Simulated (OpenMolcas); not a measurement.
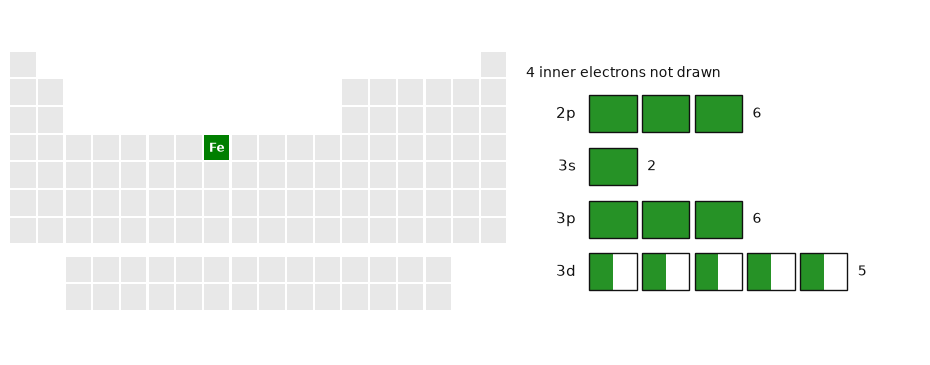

**Figure 1.** Left, the place of iron in the periodic table; right, the outer shells of the leading configuration of the lowest level: a box for each of the 2l + 1 orbitals, shaded by the share of the shell that is filled, with the electron count at the right.

**Fe³⁺: multiconfigurational calculation (part 1 of 2)**

System: Fe³⁺, among 6 point charges of −2 e at 2.05 Å, tetragonal octahedron (D4h), axial distortion 1.01, whose field is part of the energies.
Method: state-averaged CASSCF, active space 5 electrons in the shell 3d, basis ANO-RCC-VDZP, DKH2 scalar Hamiltonian, spin-orbit coupling by RASSI with atomic mean-field integrals (OpenMolcas).

## Output (extracts)
```
--- SEWARD ---
Basis set label: FE.ANO-RCC...5S4P2D1F.

      Electronic valence basis set:
      ------------------
      Associated Effective Charge  26.000000 au
      Associated Actual Charge     26.000000 au
      Nuclear Model: Point charge

      Shell  nPrim  nBasis  Cartesian Spherical Contaminant
         s      21       5        X
         p      15       4        X
         d      10       2                 X
         f       6       1                 X
                  Relativistic Douglas-Kroll-Hess integrals:
                    - DKH order of Hamiltonian: 2
                    - DKH order of Properties : 0
                  Atomic mean-field integrals
--- RASSCF ---
Wave function specifications:
      -----------------------------

      Number of closed shell electrons          18
      Number of electrons in active shells       5
      Max number of holes in RAS1 space          0
      Max nr of electrons in RAS3 space          0
      Number of inactive orbitals                9
      Number of active orbitals                  5
      Number of secondary orbitals              20
      Spin quantum number                      2.5
      State symmetry                             1
Orbital specifications:
      -----------------------

      Symmetry species                           1   2
                                                ag  au
      Frozen orbitals                            0   0
      Inactive orbitals                          3   6
      Active orbitals                            5   0
      RAS1 orbitals                              0   0
      RAS2 orbitals                              5   0
      RAS3 orbitals                              0   0
      Secondary orbitals                         7  13
      Deleted orbitals                           0   0
      Number of basis functions                 15  19
      Number of CSFs                             1
      Number of root(s) required                 1
      Iter CI   SX   CI       RASSCF       Energy    max ROT     max BLB   max BLB  Level Ln srch  Step   QN
          iter iter root      energy       change     param      element    value   shift minimum  type update
 Nr of preliminary CI iterations:   1
      Total energies have been shifted. Add                -1000.00 au
        1   1    7    1  -278.45962821    0.00E+00   1.86E-01*   8  15 1  3.84E-01*  0.09   0.00    SX    NO
        2   1    7    1  -278.71092694   -2.51E-01*  4.61E-02    6  12 2  2.67E-01*  0.45   0.00    SX    NO
        3   1    6    1  -278.73852100   -2.76E-02* -2.03E-02    4  10 2 -5.48E-02*  0.32   0.00    SX    NO
        4   1    5    1  -278.74125877   -2.74E-03*  7.41E-03    6  12 2  3.01E-02*  0.37   0.00    SX    NO
        5   1    5    1  -278.74171379   -4.55E-04*  2.18E-03    4  10 2 -1.03E-02*  0.35   0.72    QN   YES
        6   1    4    1  -278.74179417   -8.04E-05* -6.61E-05    6  12 2  1.62E-04*  0.35   1.01    QN   YES
        7   1    4    1  -278.74179422   -4.63E-08* -1.50E-05    6  12 2  4.93E-05   0.35   1.26    QN   YES
        8   1    2    1  -278.74179422   -2.27E-09  -1.74E-07    6   9 2 -8.75E-07   0.35   1.00    QN   YES
      Convergence after  8 iterations
        9   1    2    1  -278.74179422   -1.59E-12  -1.74E-07    6   9 2 -1.40E-07   0.35   1.00    QN   YES
      Natural orbitals and occupation numbers for root  1
      sym 1:   1.000000   1.000000   1.000000   1.000000   1.000000
::    RASSCF root number  1 Total energy:  -1278.74179422
--- RASSCF ---
Wave function specifications:
      -----------------------------

      Number of closed shell electrons          18
      Number of electrons in active shells       5
      Max number of holes in RAS1 space          0
      Max nr of electrons in RAS3 space          0
      Number of inactive orbitals                9
      Number of active orbitals                  5
      Number of secondary orbitals              20
      Spin quantum number                      1.5
      State symmetry                             1
Orbital specifications:
      -----------------------

      Symmetry species                           1   2
                                                ag  au
      Frozen orbitals                            0   0
      Inactive orbitals                          3   6
      Active orbitals                            5   0
      RAS1 orbitals                              0   0
      RAS2 orbitals                              5   0
      RAS3 orbitals                              0   0
      Secondary orbitals                         7  13
      Deleted orbitals                           0   0
      Number of basis functions                 15  19
      Number of CSFs                            24
      Number of root(s) required                24
      Iter CI   SX   CI       RASSCF       Energy    max ROT     max BLB   max BLB  Level Ln srch  Step   QN
          iter iter root      energy       change     param      element    value   shift minimum  type update
 Nr of preliminary CI iterations:   1
      Total energies have been shifted. Add                -1000.00 au
        1   1    4    0  -278.52494292    0.00E+00   1.46E-02    8  15 1 -2.37E-02*  0.35   0.00    SX    NO
        2   1    5    0  -278.52631282   -1.37E-03* -2.47E-03    5  11 2 -2.03E-02*  0.32   0.00    SX    NO
        3   1    4    0  -278.52644956   -1.37E-04* -1.83E-03    4  12 2  3.84E-03*  0.33   0.00    SX    NO
        4   1    5    0  -278.52646849   -1.89E-05*  5.60E-04    6  10 2 -2.57E-03*  0.33   0.00    SX    NO
        5   1    4    0  -278.52647144   -2.95E-06*  1.96E-04    4  12 2  8.37E-04*  0.33   0.71    QN   YES
        6   1    3    0  -278.52647203   -5.87E-07*  9.12E-06    5  11 2 -2.89E-05   0.33   1.01    QN   YES
        7   1    3    0  -278.52647203   -1.15E-09   2.25E-06    6  10 2 -7.78E-06   0.33   1.27    QN   YES
      Convergence after  7 iterations
        8   1    3    0  -278.52647203   -5.73E-11   2.25E-06    8  15 1  1.07E-07   0.33   1.27    QN   YES
      Natural orbitals and occupation numbers for root  1
      sym 1:   1.658962   1.000000   1.000000   1.000000   0.341038
      Natural orbitals and occupation numbers for root  2
      sym 1:   1.018570   1.052651   0.398382   1.596240   0.934157
      Natural orbitals and occupation numbers for root  3
      sym 1:   1.596240   1.018570   0.934157   1.052651   0.398382
::    RASSCF root number  1 Total energy:  -1278.57678536
::    RASSCF root number  2 Total energy:  -1278.57671493
::    RASSCF root number  3 Total energy:  -1278.57671493
::    RASSCF root number  4 Total energy:  -1278.57300484
::    RASSCF root number  5 Total energy:  -1278.57300484
::    RASSCF root number  6 Total energy:  -1278.57283641
::    RASSCF root number  7 Total energy:  -1278.57180132
::    RASSCF root number  8 Total energy:  -1278.57176675
::    RASSCF root number  9 Total energy:  -1278.57130610
::    RASSCF root number 10 Total energy:  -1278.54069480
::    RASSCF root number 11 Total energy:  -1278.54069480
::    RASSCF root number 12 Total energy:  -1278.54039703
::    RASSCF root number 13 Total energy:  -1278.53245804
::    RASSCF root number 14 Total energy:  -1278.53245804
::    RASSCF root number 15 Total energy:  -1278.53222099
::    RASSCF root number 16 Total energy:  -1278.52995117
::    RASSCF root number 17 Total energy:  -1278.52978807
::    RASSCF root number 18 Total energy:  -1278.45870714
::    RASSCF root number 19 Total energy:  -1278.45870070
::    RASSCF root number 20 Total energy:  -1278.45870070
::    RASSCF root number 21 Total energy:  -1278.45479479
::    RASSCF root number 22 Total energy:  -1278.45411716
::    RASSCF root number 23 Total energy:  -1278.45411716
::    RASSCF root number 24 Total energy:  -1278.45359265
--- RASSCF ---
Wave function specifications:
      -----------------------------

      Number of closed shell electrons          18
      Number of electrons in active shells       5
      Max number of holes in RAS1 space          0
      Max nr of electrons in RAS3 space          0
      Number of inactive orbitals                9
      Number of active orbitals                  5
      Number of secondary orbitals              20
      Spin quantum number                      0.5
      State symmetry                             1
Orbital specifications:
      -----------------------

      Symmetry species                           1   2
                                                ag  au
      Frozen orbitals                            0   0
      Inactive orbitals                          3   6
      Active orbitals                            5   0
      RAS1 orbitals                              0   0
      RAS2 orbitals                              5   0
      RAS3 orbitals                              0   0
      Secondary orbitals                         7  13
      Deleted orbitals                           0   0
      Number of basis functions                 15  19
      Number of CSFs                            75
      Number of root(s) required                75
      Iter CI   SX   CI       RASSCF       Energy    max ROT     max BLB   max BLB  Level Ln srch  Step   QN
          iter iter root      energy       change     param      element    value   shift minimum  type update
 Nr of preliminary CI iterations:   1
      Total energies have been shifted. Add                -1000.00 au
        1   1    5    0  -278.39820026    0.00E+00   7.47E-03    7  14 1 -1.20E-02*  0.33   0.00    SX    NO
        2   1    5    0  -278.39869495   -4.95E-04* -1.41E-03    6  10 2 -1.25E-02*  0.31   0.00    SX    NO
        3   1    4    0  -278.39874716   -5.22E-05*  9.94E-04    4  12 2  2.57E-03*  0.32   0.00    SX    NO
        4   1    5    0  -278.39875485   -7.70E-06*  3.26E-04    6  10 2 -1.68E-03*  0.31   0.00    SX    NO
        5   1    4    0  -278.39875614   -1.28E-06*  1.12E-04    4  12 2  5.78E-04*  0.32   0.71    QN   YES
        6   1    3    0  -278.39875641   -2.74E-07*  4.12E-06    5  11 2 -1.75E-05   0.32   1.01    QN   YES
        7   1    3    0  -278.39875641   -3.80E-10  -1.03E-06    5  11 2 -4.53E-06   0.32   1.28    QN   YES
      Convergence after  7 iterations
        8   1    3    0  -278.39875641   -1.84E-11  -1.03E-06    6   9 1 -4.67E-08   0.32   1.28    QN   YES
      Natural orbitals and occupation numbers for root  1
      sym 1:   1.431521   1.431521   0.576675   1.078660   0.481623
      Natural orbitals and occupation numbers for root  2
      sym 1:   1.471567   1.454135   0.492913   1.029499   0.551885
      Natural orbitals and occupation numbers for root  3
      sym 1:   1.454135   1.471567   0.551885   1.029499   0.492913
::    RASSCF root number  1 Total energy:  -1278.50586614
::    RASSCF root number  2 Total energy:  -1278.50568703
::    RASSCF root number  3 Total energy:  -1278.50568703
::    RASSCF root number  4 Total energy:  -1278.50382956
::    RASSCF root number  5 Total energy:  -1278.50253772
::    RASSCF root number  6 Total energy:  -1278.50247295
::    RASSCF root number  7 Total energy:  -1278.50247295
::    RASSCF root number  8 Total energy:  -1278.50211941
::    RASSCF root number  9 Total energy:  -1278.50207059
::    RASSCF root number 10 Total energy:  -1278.50207059
::    RASSCF root number 11 Total energy:  -1278.50116110
::    RASSCF root number 12 Total energy:  -1278.50115307
::    RASSCF root number 13 Total energy:  -1278.49932361
::    RASSCF root number 14 Total energy:  -1278.47709995
::    RASSCF root number 15 Total energy:  -1278.47670576
::    RASSCF root number 16 Total energy:  -1278.47670576
::    RASSCF root number 17 Total energy:  -1278.47053791
::    RASSCF root number 18 Total energy:  -1278.47046737
::    RASSCF root number 19 Total energy:  -1278.46299650
::    RASSCF root number 20 Total energy:  -1278.46299650
::    RASSCF root number 21 Total energy:  -1278.46281717
::    RASSCF root number 22 Total energy:  -1278.45973360
::    RASSCF root number 23 Total energy:  -1278.45721044
::    RASSCF root number 24 Total energy:  -1278.45721044
::    RASSCF root number 25 Total energy:  -1278.45654158
::    RASSCF root number 26 Total energy:  -1278.44673858
::    RASSCF root number 27 Total energy:  -1278.44673858
::    RASSCF root number 28 Total energy:  -1278.44629694
::    RASSCF root number 29 Total energy:  -1278.44495612
::    RASSCF root number 30 Total energy:  -1278.44400771
```

(Continued in part 2.) Outcome of the run: converged.

The OpenMolcas run behind this took 26 s (wall time) on one thread of Arm Neoverse V1. The command was `OMP_NUM_THREADS=1 MOLCAS_MEM=1689 MOLCAS_PROJECT=a pymolcas a.inp > a.log`. The host was shared with other jobs, which can slow a run.
